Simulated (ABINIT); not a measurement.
## Optical-spectrum calculation, with input and output: LuH2 (part 1 of 2)

LuH2 (Fm-3m, 3 atoms in the cell), computed with Kohn-Sham DFT of a periodic cell, PBEsol, PseudoDojo NC SR PBEsol v0.4.1 standard, no spin polarisation (ABINIT 10.8.3).

The structure derives from an entry of the Crystallography Open Database.

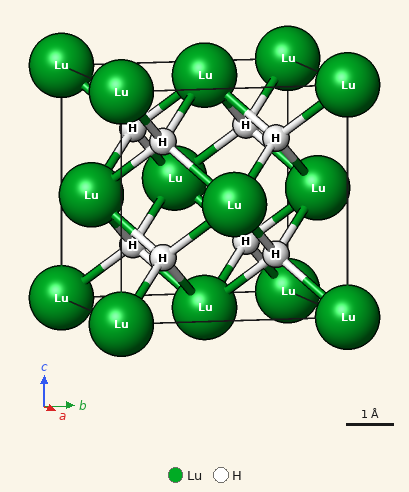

Figure 1. The structure as given in the input (ball-and-stick view of the cell 4 times as large as that of the calculation, set on its symmetry axes, seen slightly off an axis). An atom can appear more than once, as a periodic image. Near neighbours in the periodic cell (some may lie outside the picture): Lu has 8 H at 2.18 Å; H has 4 Lu at 2.18 Å.

### Input file
```
ndtset 3

pp_dirpath "./"
pseudos "Lu.upf, H.upf"

acell 3*1.0
rprim
     0.0000000000     4.7554957926     4.7554957926
     4.7554957926     0.0000000000     4.7554957926
     4.7554957926     4.7554957926     0.0000000000
ntypat 2
znucl 71 1
natom 3
typat 1 2 2
xred
            0.0            0.0            0.0
            3/4            3/4            3/4
            1/4            1/4            1/4

ecut 46.0

ngkpt 6 6 6
nshiftk 4
shiftk
     0.5000000000     0.5000000000     0.5000000000
     0.5000000000     0.0000000000     0.0000000000
     0.0000000000     0.5000000000     0.0000000000
     0.0000000000     0.0000000000     0.5000000000
istwfk *1

ixc -116133

occopt 3
tsmear 0.05 eV

nstep 80

iomode 3
prteig 0
prtebands 0

nband1 18
tolvrs1 1.0e-12
prtden1 1
prtwf1 0
kptopt1 1

iscf2 -3
getden2 1
nband2 30
nbdbuf2 4
tolwfr2 1.0e-12
nstep2 120
prtden2 0
kptopt2 1

optdriver3 8
wfk_task3 "wfk_optics_fullbz"
getwfk3 2
nband3 26
kptopt3 1
prtevk3 1
inclvkb3 2
```

### File optic.abi
```
&FILES
 ddkfile_1 = 'runo_DS3_1_EVK.nc',
 ddkfile_2 = 'runo_DS3_2_EVK.nc',
 ddkfile_3 = 'runo_DS3_3_EVK.nc',
 wfkfile = 'runo_DS3_WFK.nc'
/
&PARAMETERS
 broadening = 0.001837,
 domega = 0.002,
 maxomega = 0.8,
 scissor = 0.000000,
 tolerance = 0.002
/
&COMPUTATIONS
 num_lin_comp = 1,
 lin_comp = 11,
 num_nonlin_comp = 0
/
```

Hardware: 1 thread of Arm Neoverse V2, 24 GiB of memory available, shared host.

Command:
```bash
abinit run.abi > log 2>&1
optic optic.abi > optic.log 2>&1
```

### Log
```
.Version 10.8.3 of ABINIT
 DATASET    1 : space group Fm -3 m (#225); Bravais cF (face-center cubic)
================================================================================
 Values of the parameters that define the memory need for DATASET  1.
     intxc =       0    ionmov =       0      iscf =       7    lmnmax =       8
     lnmax =       8     mgfft =      45  mpssoang =       4    mqgrid =    3001
     natom =       3  nloc_mem =       1    nspden =       1   nspinor =       1
    nsppol =       1      nsym =      48    n1xccc =    2501    ntypat =       2
    occopt =       3   xclevel =       2
       mpw =        3226          nfft =       91125          nkpt =          28
================================================================================
================================================================================

 DATASET    2 : space group Fm -3 m (#225); Bravais cF (face-center cubic)
================================================================================
 Values of the parameters that define the memory need for DATASET  2.
     intxc =       0    ionmov =       0      iscf =      -3    lmnmax =       8
     lnmax =       8     mgfft =      45  mpssoang =       4    mqgrid =    3001
     natom =       3  nloc_mem =       1    nspden =       1   nspinor =       1
    nsppol =       1      nsym =      48    n1xccc =    2501    ntypat =       2
    occopt =       3   xclevel =       2
       mpw =        3226          nfft =       91125          nkpt =          28
================================================================================
================================================================================

 DATASET    3 : space group Fm -3 m (#225); Bravais cF (face-center cubic)
================================================================================
 Values of the parameters that define the memory need for DATASET  3.
     intxc =       0    ionmov =       0      iscf =       7    lmnmax =       8
     lnmax =       8     mgfft =      45  mpssoang =       4    mqgrid =    3001
     natom =       3  nloc_mem =       1    nspden =       1   nspinor =       1
    nsppol =       1      nsym =      48    n1xccc =    2501    ntypat =       2
    occopt =       3   xclevel =       2
       mpw =        3226          nfft =       91125          nkpt =          28
================================================================================
================================================================================

--------------------------------------------------------------------------------
------------- Echo of variables that govern the present computation ------------
--------------------------------------------------------------------------------
 -outvars: echo values of preprocessed input variables --------
            acell      1.0000000000E+00  1.0000000000E+00  1.0000000000E+00 Bohr
              amu      1.74967000E+02  1.00794000E+00
             ecut      4.60000000E+01 Hartree
           getden1          0
           getden2          1
           getden3          0
           getwfk1          0
           getwfk2          0
           getwfk3          2
             iscf1          7
             iscf2         -3
             iscf3          7
              ixc     -116133
           jdtset        1    2    3
         kptrlatt        6   -6    6     -6    6    6     -6   -6    6
          kptrlen      5.70659495E+01
            natom           3
            nband1         18
            nband2         30
            nband3         26
           nbdbuf1          0
           nbdbuf2          4
           nbdbuf3          0
           ndtset           3
            ngfft          45      45      45
             nkpt          28
            nstep1         80
            nstep2        120
            nstep3         80
             nsym          48
           ntypat           2
           occopt           3
        optdriver1          0
        optdriver2          0
        optdriver3          8
           prtden1          1
           prtden2          0
           prtden3          1
        prtebands           0
           prteig           0
           prtevk1          0
           prtevk2          0
           prtevk3          1
            prtwf1          0
            prtwf2          1
            prtwf3          1
            rprim      0.0000000000E+00  4.7554957926E+00  4.7554957926E+00
                       4.7554957926E+00  0.0000000000E+00  4.7554957926E+00
                       4.7554957926E+00  4.7554957926E+00  0.0000000000E+00
           shiftk      5.00000000E-01  5.00000000E-01  5.00000000E-01
          spgroup         225
           tolvrs1     1.00000000E-12
           tolvrs2     0.00000000E+00
           tolvrs3     0.00000000E+00
           tolwfr1     0.00000000E+00
           tolwfr2     1.00000000E-12
           tolwfr3     0.00000000E+00
           tsmear      1.83746611E-03 Hartree
            typat      1  2  2
         wfk_task1          0
         wfk_task2          0
         wfk_task3          7
           xangst      0.0000000000E+00  0.0000000000E+00  0.0000000000E+00
                       3.7747499974E+00  3.7747499974E+00  3.7747499974E+00
                       1.2582499991E+00  1.2582499991E+00  1.2582499991E+00
            xcart      0.0000000000E+00  0.0000000000E+00  0.0000000000E+00
                       7.1332436889E+00  7.1332436889E+00  7.1332436889E+00
                       2.3777478963E+00  2.3777478963E+00  2.3777478963E+00
             xred      0.0000000000E+00  0.0000000000E+00  0.0000000000E+00
                       7.5000000000E-01  7.5000000000E-01  7.5000000000E-01
                       2.5000000000E-01  2.5000000000E-01  2.5000000000E-01
            znucl       71.00000    1.00000

================================================================================

 chkinp: Checking input parameters for consistency, jdtset=   1.

 chkinp: Checking input parameters for consistency, jdtset=   2.

 chkinp: Checking input parameters for consistency, jdtset=   3.

================================================================================
== DATASET  1 ==================================================================

--- !DatasetInfo
iteration_state: {dtset: 1, }
dimensions: {natom: 3, nkpt: 28, mband: 18, nsppol: 1, nspinor: 1, nspden: 1, mpw: 3226, }
cutoff_energies: {ecut:  46.0, pawecutdg:  -1.0, }
electrons: {nelect:   2.70000000E+01, charge:   0.00000000E+00, occopt:   3.00000000E+00, tsmear:   1.83746611E-03, }
meta: {optdriver: 0, ionmov: 0, optcell: 0, iscf: 7, paral_kgb: 0, }
...

 Real(R)+Recip(G) space primitive vectors, cartesian coordinates (Bohr,Bohr^-1):
 R(1)=  0.0000000  4.7554958  4.7554958  G(1)= -0.1051415  0.1051415  0.1051415
 R(2)=  4.7554958  0.0000000  4.7554958  G(2)=  0.1051415 -0.1051415  0.1051415
 R(3)=  4.7554958  4.7554958  0.0000000  G(3)=  0.1051415  0.1051415 -0.1051415
 Unit cell volume ucvol=  2.1508860E+02 bohr^3
 Angles (23,13,12)=  6.00000000E+01  6.00000000E+01  6.00000000E+01 degrees

 getcut: wavevector=  0.0000  0.0000  0.0000  ngfft=  45  45  45
         ecut(hartree)=     46.000   => boxcut(ratio)=   2.14288

--- Pseudopotential description ------------------------------------------------
- pspini: atom type   1  psp file is ./Lu.upf
  71.00000  25.00000  180301                  znucl, zion, pspdat
12 -116133 3 -1 2008                          pspcod,pspxc,lmax,lloc,mmax
     nproj     2     2     2     2

- pspini: atom type   2  psp file is ./H.upf
   1.00000   1.00000  180301                  znucl, zion, pspdat
12 -116133 1 -1 1180                          pspcod,pspxc,lmax,lloc,mmax
     nproj     2     1     0     0

   1.07782463E+03                                ecore*ucvol(ha*bohr**3)
--------------------------------------------------------------------------------

================================================================================

--- !BeginCycle
iteration_state: {dtset: 1, }
solver: {iscf: 7, nstep: 80, nline: 4, wfoptalg: 0, }
tolerances: {tolvrs: 1.00E-12, }
...

     iter   Etot(hartree)      deltaE(h)  residm     vres2
 ETOT  1  -226.89246628972    -2.269E+02 7.156E-01 9.114E+04
 ETOT  2  -228.73604644192    -1.844E+00 1.110E+00 1.711E+05
 ETOT  3  -243.76814682682    -1.503E+01 1.304E-01 3.482E+04
 ETOT  4  -246.25902684832    -2.491E+00 2.227E-02 1.347E+04
 ETOT  5  -246.87370940183    -6.147E-01 1.728E-02 7.809E+03
 ETOT  6  -247.13619743289    -2.625E-01 2.735E-03 5.301E+03
 ETOT  7  -247.59496593696    -4.588E-01 1.206E-02 9.002E+02
 ETOT  8  -247.55476906076     4.020E-02 2.049E-03 1.262E+03
 ETOT  9  -247.68041027466    -1.256E-01 6.450E-03 5.416E+01
 ETOT 10  -247.68818640328    -7.776E-03 4.843E-04 1.854E-01
 ETOT 11  -247.68821118425    -2.478E-05 2.947E-04 6.744E-02
 ETOT 12  -247.68821799032    -6.806E-06 1.701E-04 4.980E-03
 ETOT 13  -247.68821839784    -4.075E-07 2.377E-04 8.847E-04
 ETOT 14  -247.68821850153    -1.037E-07 2.723E-04 1.444E-05
 ETOT 15  -247.68821850428    -2.751E-09 2.171E-03 6.133E-08
 ETOT 16  -247.68821850430    -2.436E-11 6.094E-04 5.000E-08
 ETOT 17  -247.68821850433    -3.365E-11 2.144E-03 2.892E-09
 ETOT 18  -247.68821850431     2.052E-11 1.772E-04 5.884E-11
 ETOT 19  -247.68821850431     5.230E-12 4.445E-04 3.892E-12
 ETOT 20  -247.68821850431    -3.524E-12 2.400E-05 7.815E-13

 At SCF step   20       vres2   =  7.82E-13 < tolvrs=  1.00E-12 =>converged.

 Cartesian components of stress tensor (hartree/bohr^3)
  sigma(1 1)=  1.67689816E-04  sigma(3 2)=  0.00000000E+00
  sigma(2 2)=  1.67689816E-04  sigma(3 1)=  0.00000000E+00
  sigma(3 3)=  1.67689816E-04  sigma(2 1)=  0.00000000E+00
```

The ABINIT run behind this (3 atoms in its input) needed 4 min of wall time on one thread of Arm Neoverse V2. The machine was shared with other jobs.
